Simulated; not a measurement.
# V_F (+1) in a 72-atom cell of Rb2SiF6 (Fm-3m)

Aim: the structure, spin and electronic states of V_F in Rb2SiF6 (Fm-3m) with charge +1. The model is a cell of 72 host atoms with 1 F taken out.

Method: plane-wave PAW DFT, PBEsol; relaxation and single points of a defect supercell at fixed charge in a uniform background.

### 1. Set-up

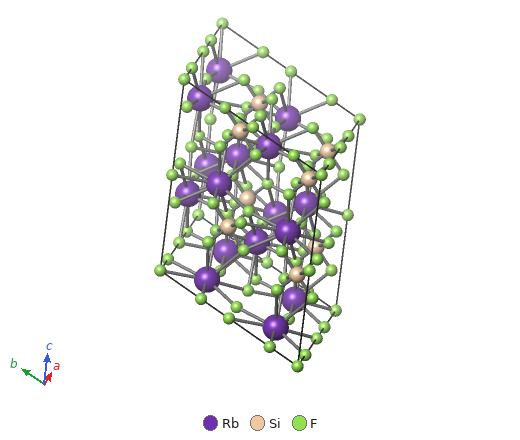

Start, viewed from a free direction; rubidium purple, silicon light orange, fluorine green. Bonds to atoms that aren't drawn are left out. Some periodic images of atoms are drawn too.

The cell holds 71 atoms: 16 Rb, 8 Si and 47 F. Cell: a = 11.901 Å, b = 11.901 Å, c = 11.901 Å, α = 60.0°, β = 60.0°, γ = 60.0°. It derives from Rb2SiF6 (space group Fm-3m). Nearest the centre at fractional (0.399, 0.399, 0.601): Si65 at 1.71 Å, F51 at 2.41 Å, F35 at 2.41 Å, F21 at 2.41 Å, F43 at 2.41 Å, Rb10 at 3.00 Å, Rb46 at 3.00 Å, Rb1 at 3.00 Å. The cell carries charge +1.

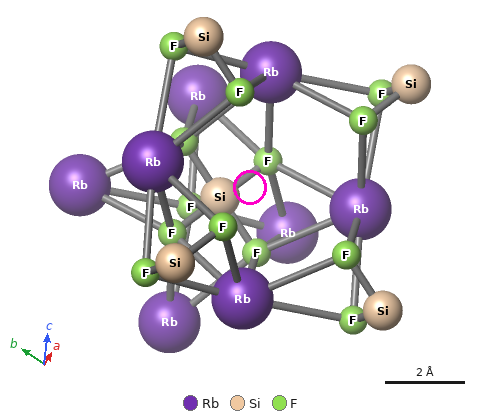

The atoms within 5 Å of the centre. A ring marks the centre wherever it is empty.

As a file:

```xyz
71
Lattice="0.0000 8.4154 8.4154 8.4154 0.0000 8.4154 8.4154 8.4154 0.0000" Properties=species:S:1:pos:R:3 pbc="T T T"
Rb    6.3115    6.3115    6.3115
Rb    2.1038    2.1038    2.1038
Si    0.0000    0.0000    0.0000
F     4.2077    6.7095    4.2077
F     4.2077    4.2077    1.7058
F     4.2077    4.2077    6.7095
F     4.2077    1.7058    4.2077
F     6.7095    4.2077    4.2077
F     1.7058    4.2077    4.2077
Rb   10.5192   10.5192    6.3115
Rb    6.3115    6.3115    2.1038
Si    4.2077    4.2077    0.0000
F     8.4154   10.9172    4.2077
F     8.4154    8.4154    1.7058
F     8.4154    5.9135    4.2077
F    10.9172    8.4154    4.2077
F     5.9135    8.4154    4.2077
Rb   10.5192    6.3115   10.5192
Rb    6.3115    2.1038    6.3115
Si    4.2077    0.0000    4.2077
F     8.4154    6.7095    8.4154
F     8.4154    4.2077    5.9135
F     8.4154    4.2077   10.9172
F     8.4154    1.7058    8.4154
F    10.9172    4.2077    8.4154
F     5.9135    4.2077    8.4154
Rb   14.7269   10.5192   10.5192
Rb   10.5192    6.3115    6.3115
Si    8.4154    4.2077    4.2077
F    12.6231   10.9172    8.4154
F    12.6231    8.4154    5.9135
F    12.6231    8.4154   10.9172
F    12.6231    5.9135    8.4154
F    15.1249    8.4154    8.4154
F    10.1212    8.4154    8.4154
Rb    6.3115   10.5192   10.5192
Rb    2.1038    6.3115    6.3115
Si    0.0000    4.2077    4.2077
F     4.2077   10.9172    8.4154
F     4.2077    8.4154    5.9135
F     4.2077    8.4154   10.9172
F     4.2077    5.9135    8.4154
F     6.7095    8.4154    8.4154
F     1.7058    8.4154    8.4154
Rb   10.5192   14.7269   10.5192
Rb    6.3115   10.5192    6.3115
Si    4.2077    8.4154    4.2077
F     8.4154   15.1249    8.4154
F     8.4154   12.6231    5.9135
F     8.4154   12.6231   10.9172
F     8.4154   10.1212    8.4154
F    10.9172   12.6231    8.4154
F     5.9135   12.6231    8.4154
Rb   10.5192   10.5192   14.7269
Rb    6.3115    6.3115   10.5192
Si    4.2077    4.2077    8.4154
F     8.4154   10.9172   12.6231
F     8.4154    8.4154   10.1212
F     8.4154    8.4154   15.1249
F     8.4154    5.9135   12.6231
F    10.9172    8.4154   12.6231
F     5.9135    8.4154   12.6231
Rb   14.7269   14.7269   14.7269
Rb   10.5192   10.5192   10.5192
Si    8.4154    8.4154    8.4154
F    12.6231   15.1249   12.6231
F    12.6231   12.6231   10.1212
F    12.6231   12.6231   15.1249
F    12.6231   10.1212   12.6231
F    15.1249   12.6231   12.6231
F    10.1212   12.6231   12.6231
```

Screening for the image-charge correction: ε∞ = 1.95, ε0 = 5.53, computed on the host (DFPT, PBEsol).

The cell's shortest repeat is 11.9 Å.

### 2. Relaxing the atoms, PBEsol

Each atom starts 0.05 Å or so off its site in a random direction: a symmetric start keeps its symmetry, and would miss off-centre moves and Jahn–Teller distortions. Forces are taken at one point at (¼, ¼, ¼). The cell holds 1 electron fewer than the neutral one, with a uniform background that keeps it neutral on the whole.

qp1.relax/input.yaml reads:

```yaml
crystal:
  lattice:
    - [0.0, 4.20768882, 4.20768882]
    - [4.20768882, 0.0, 4.20768882]
    - [4.20768882, 4.20768882, 0.0]
  atoms:
    - { symbol: Rb, position: [0.75, 0.75, 0.75] }
    - { symbol: Rb, position: [0.25, 0.25, 0.25] }
    - { symbol: Si, position: [0.0, 0.0, 0.0] }
    - { symbol: F, position: [0.79729452, 0.20270548, 0.79729452] }
    - { symbol: F, position: [0.20270548, 0.20270548, 0.79729452] }
    - { symbol: F, position: [0.79729452, 0.79729452, 0.20270548] }
    - { symbol: F, position: [0.20270548, 0.79729452, 0.20270548] }
    - { symbol: F, position: [0.20270548, 0.79729452, 0.79729452] }
    - { symbol: F, position: [0.79729452, 0.20270548, 0.20270548] }
  supercell: [2, 2, 2]
  defects: [{ vacancy: 14 }]
total_charge: 1
basis:
  ecutwfc: 420
  xc_grid: 2
hamiltonian:
  xc: pbesol
kpoints:
  mp_grid: { grid: [1, 1, 1], shift: [0.25, 0.25, 0.25] }
scf:
  occupations: { method: fixed }
  max_iter: 60
output:
  forces: true
  charged_corrections: { epsilon: 1.95, static_epsilon: 5.53 }
relax:
  f_tol: 0.02
  max_steps: 80
  random_displacement: { amplitude: 0.05, seed: 336 }
checkpoint:
  write: "../qp1.relax.run"
  compress: false
  write_wavefunctions: true
  write_every: 100000
```

Started as:

```bash
$ dft run input.yaml --threads 4 --pin off --max-ram 6594MiB --backend cpu --events-out ev --progress --plain --runs-dir out
```

Numbers of over 12 decimals in the logs are rounded to 6 here.

What it wrote:

```text
[... repeated set-up lines and file paths are left out, and long positions are rounded to six places ...]
Engine: dft, x86_64-unknown-linux-gnu
Pseudopotentials: kind: paw
Pseudopotential: Rb, paw, valence charge 9, recommended cutoff 420 eV (normal), Rb.paw
Pseudopotential: Si, paw, valence charge 4, recommended cutoff 420 eV (normal), Si.paw
Pseudopotential: F, paw, valence charge 7, recommended cutoff 420 eV (normal), F.paw
Functional definition: PBEsol
  exchange = pbesol_x
  correlation = pbesol_c
Crystal: 71 atoms, lattice volume = 1191.930 Å³
Basis set: ecut = 420 eV, 23289 PW (Γ), exchange–correlation on 160×160×160 points (8 copies of the dense FFT grid, shifted against one another)
Bands: 323, of which v1, the nominal top of the filled ones, is band 252 counted from 1 (251 counted from 0)
Symmetry: 1 space group operations
k-points: 1
Non-local potential: Rb, projectors of the file, l = 0: 3, l = 1: 2, l = 2: 2
Non-local potential: Si, projectors of the file, l = 0: 2, l = 1: 2, l = 2: 2
Non-local potential: F, projectors of the file, l = 0: 2, l = 1: 2, l = 2: 1
PAW form: soft (Blöchl's): semilocal exchange-correlation on the pseudo side does not see the compensation charge
PAW frozen core: Rb, regenerated for the run's functional, and the local potential with it (the file was generated under x = pbe(κ = 0.804, μ = 0.219515), c = pbe(β = 0.066725))
PAW frozen core: Si, regenerated for the run's functional, and the local potential with it (the file was generated under x = pbe(κ = 0.804, μ = 0.219515), c = pbe(β = 0.066725))
PAW frozen core: F, regenerated for the run's functional, and the local potential with it (the file was generated under x = pbe(κ = 0.804, μ = 0.219515), c = pbe(β = 0.066725))
PAW one-centre angular grid: Rb, 110 points (default); XC on 64 Gauss nodes
PAW one-centre angular grid: Si, 110 points (default); XC on 64 Gauss nodes
PAW one-centre angular grid: F, 110 points (default); XC on 64 Gauss nodes
Initial density: superposition of atomic densities (neutral atoms scaled as one to the charged cell's electrons: chi_scale 0, normalization atom), corrected by the library's trained network
Initial wavefunctions: pseudopotential atomic-orbital guess
Functional: x = pbesol(κ = 0.804, μ = 0.123457), c = pbesol(β = 0.046)
SCF iter   1: F=—  HF=-94160.645284 eV  |F-HF|=—  |Δ(HF+E_count)|=         —  Δρ=7.70e-3  dr2=1.25e0  ethr=1.77e-3  ⟨swp⟩=5.0  Hψ=1163  notcnv=0  defer=69
preconditioner: auto → Resta (q_TF=auto, 2.364 Å⁻¹)  ε∞=2.7  [insulator: Δε(μ)=3.749 eV  Ē_g=18.536 eV  n_scr=282 (ndim 8)  ℏωp=24.1 eV  f_vac=0.173  ε∞_Penn≈2.7]
SCF iter   2: F=—  HF=-94160.275390 eV  |F-HF|=—  |Δ(HF+E_count)|=   3.70e-1  Δρ=2.96e-3  dr2=3.63e-1  ethr=2.49e-4  ⟨swp⟩=3.0  Hψ=565  notcnv=0  defer=69
SCF iter   3: F=—  HF=-94160.152722 eV  |F-HF|=—  |Δ(HF+E_count)|=   1.23e-1  Δρ=2.30e-3  dr2=7.40e-2  ethr=7.21e-5  ⟨swp⟩=4.0  Hψ=514  notcnv=0  defer=69
SCF iter   4: F=—  HF=-94160.134383 eV  |F-HF|=—  |Δ(HF+E_count)|=   1.83e-2  Δρ=6.63e-4  dr2=6.76e-3  ethr=1.47e-5  ⟨swp⟩=3.0  Hψ=592  notcnv=0  defer=69
SCF iter   5: F=—  HF=-94160.138910 eV  |F-HF|=—  |Δ(HF+E_count)|=   4.53e-3  Δρ=5.12e-4  dr2=1.92e-3  ethr=1.34e-6  ⟨swp⟩=3.0  Hψ=513  notcnv=0  defer=69
SCF iter   6: F=—  HF=-94160.138824 eV  |F-HF|=—  |Δ(HF+E_count)|=   8.54e-5  Δρ=1.16e-4  dr2=1.40e-4  ethr=3.81e-7  ⟨swp⟩=2.0  Hψ=577  notcnv=0  defer=69
SCF iter   7: F=—  HF=-94160.138983 eV  |F-HF|=—  |Δ(HF+E_count)|=   1.59e-4  Δρ=4.45e-5  dr2=1.88e-5  ethr=2.77e-8  ⟨swp⟩=2.0  Hψ=511  notcnv=0  defer=69
SCF iter   8: F=-94160.138992 eV  HF=-94160.138992 eV  |F-HF|=1.07e-7  |Δ(HF+E_count)|=   8.83e-6  Δρ=2.04e-5  dr2=3.63e-6  ethr=1.98e-9  ⟨swp⟩=4.0  Hψ=957  notcnv=0
SCF 1 converged in 8 iterations: F = -94160.138992 eV  dr2 = 3.63e-6
  greatest PAW one-centre occupation: 0.973 electrons in one spin orbital (limit 2), on the Rb atom at site 27 (counted from 0), in its partial waves of l = 0
relax step   1: F+E_penalty+E_count = -94160.13899202 eV  Δ(F+E_penalty+E_count) = +0.000e0 eV  max|allowed force component| = 7.611e0 eV/Å  Δτ_max = 0.0000 Å  (8 SCF iters, dr2 threshold 1.00e-5 eV, accepted)
[... the SCF cycles and remarks between the steps are left out from here to the last step ...]
relax step   2: F+E_penalty+E_count = -94162.25095630 eV  Δ(F+E_penalty+E_count) = -2.112e0 eV  max|allowed force component| = 4.298e0 eV/Å  Δτ_max = 0.1950 Å  (7 SCF iters, dr2 threshold 1.00e-4 eV, accepted)
relax step   3: F+E_penalty+E_count = -94163.27057093 eV  Δ(F+E_penalty+E_count) = -1.020e0 eV  max|allowed force component| = 2.950e-1 eV/Å  Δτ_max = 0.1599 Å  (7 SCF iters, dr2 threshold 1.00e-4 eV, accepted)
relax step   4: F+E_penalty+E_count = -94163.30406217 eV  Δ(F+E_penalty+E_count) = -3.349e-2 eV  max|allowed force component| = 5.865e-2 eV/Å  Δτ_max = 0.0992 Å  (7 SCF iters, dr2 threshold 5.44e-6 eV, accepted)
relax step   5: F+E_penalty+E_count = -94163.31987348 eV  Δ(F+E_penalty+E_count) = -1.581e-2 eV  max|allowed force component| = 1.597e-1 eV/Å  Δτ_max = 0.2000 Å  (9 SCF iters, accepted)
relax step   6: F+E_penalty+E_count = -94163.37543018 eV  Δ(F+E_penalty+E_count) = -5.556e-2 eV  max|allowed force component| = 1.509e-1 eV/Å  Δτ_max = 0.2000 Å  (7 SCF iters, dr2 threshold 1.59e-6 eV, accepted)
relax step   7: F+E_penalty+E_count = -94163.40062370 eV  Δ(F+E_penalty+E_count) = -2.519e-2 eV  max|allowed force component| = 2.312e-2 eV/Å  Δτ_max = 0.1278 Å  (5 SCF iters, dr2 threshold 2.03e-5 eV, accepted)
relax step   8: F+E_penalty+E_count = -94163.40062602 eV  Δ(F+E_penalty+E_count) = -2.320e-6 eV  max|allowed force component| = 2.384e-2 eV/Å  Δτ_max = 0.0000 Å  (4 SCF iters, accepted)
SCF iter   1: F=—  HF=-94163.401233 eV  |F-HF|=—  |Δ(HF+E_count)|=         —  Δρ=1.23e-3  dr2=6.65e-3  ethr=6.23e-6  ⟨swp⟩=5.0  Hψ=801  notcnv=0  defer=69
SCF iter   2: F=—  HF=-94163.399995 eV  |F-HF|=—  |Δ(HF+E_count)|=   1.24e-3  Δρ=5.99e-4  dr2=1.37e-3  ethr=1.32e-6  ⟨swp⟩=2.0  Hψ=368  notcnv=0  defer=69
SCF iter   3: F=—  HF=-94163.399850 eV  |F-HF|=—  |Δ(HF+E_count)|=   1.45e-4  Δρ=9.81e-5  dr2=5.93e-5  ethr=2.72e-7  ⟨swp⟩=2.0  Hψ=483  notcnv=0  defer=69
SCF iter   4: F=—  HF=-94163.401512 eV  |F-HF|=—  |Δ(HF+E_count)|=   1.66e-3  Δρ=4.80e-5  dr2=1.62e-5  ethr=1.18e-8  ⟨swp⟩=2.0  Hψ=509  notcnv=0  defer=68
SCF iter   5: F=—  HF=-94163.401510 eV  |F-HF|=—  |Δ(HF+E_count)|=   1.90e-6  Δρ=8.14e-6  dr2=6.54e-7  ethr=3.22e-9  ⟨swp⟩=2.0  Hψ=509  notcnv=0  defer=68
SCF iter   6: F=-94163.401510 eV  HF=-94163.401510 eV  |F-HF|=1.30e-8  |Δ(HF+E_count)|=   5.37e-7  Δρ=2.96e-6  dr2=7.30e-8  ethr=1.98e-11  ⟨swp⟩=4.0  Hψ=1057  notcnv=0
SCF 9 converged in 6 iterations: F = -94163.401510 eV  dr2 = 7.30e-8
relax step   9: F+E_penalty+E_count = -94163.40151037 eV  Δ(F+E_penalty+E_count) = -8.843e-4 eV  max|allowed force component| = 3.777e-3 eV/Å  Δτ_max = 0.0186 Å  (6 SCF iters, accepted)
NSCF: frozen V_eff on 1 k-points
the band table was solved once a step of the walk had ended and its energy, with any forces and stress, was formed, with the checks that follow a solve (1539 applications of the Hamiltonian). They found nothing against the state; [...]
SCF converged after 6 iterations
Free energy (F): -94163.401510 eV
Harris-Foulkes:  -94163.401510 eV  (|F-HF|=1.30e-8)
Internal energy: -94163.401510 eV  (E = F + TS)
E sigma→0 (E₀):  -94163.401510 eV
Fermi energy:    0.797276 eV
--- Per-component energies (eV) ---
  E_band       = -3407.160412
  E_kinetic    = 13211.666560
  E_local      = -43339.930884  (includes V_loc(G=0)·N_el)
  E_nonlocal   = 6431.219262
  E_hartree    = 15690.792546
  E_xc         = -6227.427364
  E_vxc        = -7357.207518  (∫ρ·V_xc dr)
  E_paw        = -54209.865950  (= ΣΔE_a)
  E_vpaw       = -3734.591539  (= ΣTr[D̂ρ^β])
  E_aug_tail   = 0.094841  (compensation charges beyond the density's cutoff)
  E_ewald      = -25724.176544
  E_core_change = 4.226021  (= ΣΔE_core)
  E_smearing   = -0.000000  (= −TS)
  E_closure    = -0.000000  (closes the sum)
  E_deformation_potential = 11.714359  (in the stress; not in F)
  Σ components = -94163.401510   (vs F -94163.401510, Δ=0.00e0)
--- Forces (eV/Å), atoms counted from 1 ---
  atom   1  Rb     0.00039714     0.00063446    -0.00085298
  atom   2  Rb    -0.00003842    -0.00023631     0.00075635
  [... 7 atoms left out ...]
  atom  10  Rb     0.00017570    -0.00079972    -0.00018783
  [... 10 atoms left out ...]
  atom  21  F      0.00015716     0.00045274     0.00242670
  [... 6 atoms left out ...]
  atom  28  Rb    -0.00072524    -0.00059219    -0.00083141
  [... 6 atoms left out ...]
  atom  35  F     -0.00339526     0.00071872     0.00095298
  [... 7 atoms left out ...]
  atom  43  F      0.00343333    -0.00041700     0.00112766
  [... 2 atoms left out ...]
  atom  46  Rb     0.00025227     0.00051276    -0.00107213
  [... 4 atoms left out ...]
  atom  51  F     -0.00023735     0.00028611     0.00217433
  [... 6 atoms left out ...]
  atom  58  F      0.00015123     0.00061364    -0.00377775
  [... 6 atoms left out ...]
  atom  65  Si     0.00064654    -0.00221103     0.00147258
  [... 6 atoms left out ...]
  max |Σ_I F_I| component: 7.85e-5 eV/Å
--- Charged-cell corrections in eV (Makov–Payne, q = +1.000 e, ε = 5.530) ---
  F (periodic)     = -94163.401510  (uncorrected; the corrections below are reported, never added to it)
  E_corr1          = +0.354666  (monopole, q²α_M/2εL)
  F Makov-Payne    = -94163.046845  (F + E_corr1; no measured alignment; for a localised charge, not one spread in a band: unchecked)
  no potential alignment in this run, which stands beside a crystal: run the host's input off dft write-host-input, and read the two finished runs by dft place-levels (neither reads a slab, a wire or a sheet, whose cell leaves a vacuum)
--- Band table (eV) ---
  k-point 0: bands = ["-22.1687", "-21.5678", "-21.5306", "-21.5148", [... 315 left out ...] "13.2203", "13.2601", "13.2872", "13.3038"]
--- Relaxed structure (9 steps of the walk, 9 accepted, 0 SCFs on fresh bases) ---
  F+E_penalty+E_count = -94163.40151037 eV   max|allowed force component| = 3.777e-3 eV/Å
  atoms:
    - { symbol: Rb, position: [0.369966, 0.368512, 0.363346] }
    - { symbol: Rb, position: [0.125875, 0.123784, 0.121934] }
    [... 7 atoms left out ...]
    - { symbol: Rb, position: [0.368314, 0.370085, 0.897713] }
    [... 10 atoms left out ...]
    - { symbol: F, position: [0.375137, 0.546218, 0.453345] }
    [... 6 atoms left out ...]
    - { symbol: Rb, position: [0.102174, 0.636432, 0.631212] }
    [... 6 atoms left out ...]
    - { symbol: F, position: [0.405366, 0.604222, 0.593924] }
    [... 7 atoms left out ...]
    - { symbol: F, position: [0.603938, 0.405477, 0.395821] }
    [... 2 atoms left out ...]
    - { symbol: Rb, position: [0.636207, 0.102258, 0.629496] }
    [... 4 atoms left out ...]
    - { symbol: F, position: [0.545056, 0.375103, 0.624850] }
    [... 6 atoms left out ...]
    - { symbol: F, position: [0.603020, 0.602545, 0.397096] }
    [... 6 atoms left out ...]
    - { symbol: Si, position: [0.505973, 0.506173, 0.493548] }
    [... 6 atoms left out ...]
```

Wall time 2.4 min (4 threads of Intel Xeon Platinum 8488C (Sapphire Rapids), shared host); peak memory 2.4 GiB.

Relaxation path:

| step | energy less that of the first step (eV) | largest force component (eV/Å) |
| --- | --- | --- |
| 1 | 0.0000 | 7.6105 |
| 2 | -2.1120 | 4.2981 |
| 3 | -3.1316 | 0.2950 |
| 4 | -3.1651 | 0.0586 |
| 5 | -3.1809 | 0.1597 |
| 6 | -3.2364 | 0.1509 |
| 7 | -3.2616 | 0.0231 |
| 8 | -3.2616 | 0.0238 |
| 9 | -3.2625 | 0.0038 |

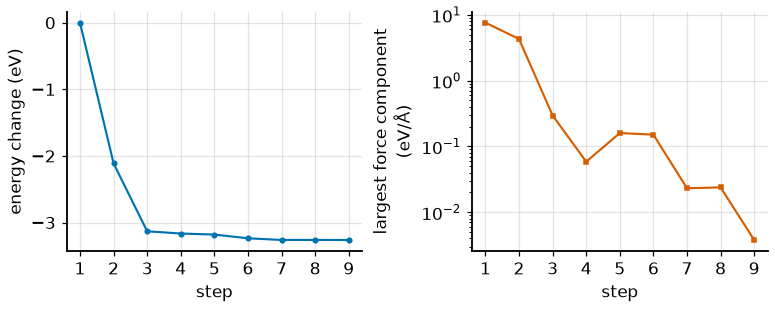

Energy and largest force along the relaxation.

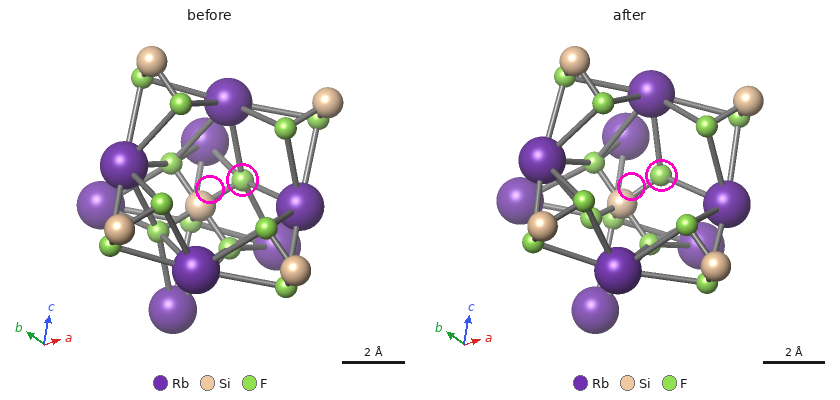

Before and after: the atoms that start within 5 Å of the centre. F51, which moves most, is ringed if it is among them. A ring with no atom in it marks the empty centre.

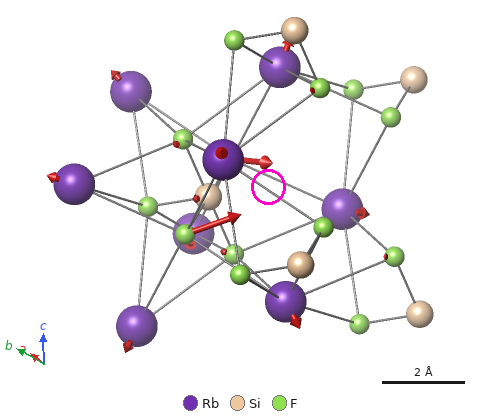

Displacements in the relaxation from the typed sites near the centre, exaggerated, the mean shift taken out; the longest in the cell stands for 0.73 Å. A ring marks the centre wherever it is empty.

The atoms that moved most (Å, from the sites as typed, ahead of the random displacement, the mean shift of all atoms taken out):

| atom | dx | dy | dz | length |
| --- | --- | --- | --- | --- |
| F51 | 0.002 | -0.272 | -0.674 | 0.727 |
| F21 | -0.002 | 0.266 | -0.664 | 0.715 |
| Rb10 | 0.152 | 0.138 | -0.100 | 0.228 |
| Rb1 | -0.151 | -0.137 | -0.099 | 0.226 |
| Rb46 | -0.152 | 0.136 | -0.099 | 0.226 |
| Rb28 | 0.150 | -0.136 | -0.098 | 0.225 |
| Rb18 | 0.133 | -0.071 | 0.113 | 0.188 |
| Rb36 | -0.132 | 0.071 | 0.113 | 0.188 |

The largest force component ends at 0.0038 eV/Å, within the tolerance of 0.02 eV/Å. The energy fell by 3.26 eV, counted from the randomly displaced start.

Neighbours of the ideal centre at the end:

| atom | distance (Å) |
| --- | --- |
| F51 | 1.765 |
| F21 | 1.781 |
| Si65 | 1.808 |
| F35 | 2.444 |
| F43 | 2.446 |
| Rb10 | 3.215 |
| Rb46 | 3.216 |
| Rb28 | 3.217 |
| Rb1 | 3.221 |

(Continued in part 2 of 2.)

[Logs are printed without paths, hosts, clocks, repeated set-up lines and the standing remarks that a program may print on its own settings, such as how far it seeks lower states.]

[Hosts, paths, dates, database ids (printed as entryN), source tags and the programs' standing remarks are cut or masked in the printed files.]

[A defect's name tells the site on which it was built; relaxed atoms can leave that site.]

[For some hosts the program warned that the k-mesh of the response run may be too coarse for force constants and the static dielectric constant; such warnings are not shown here.]
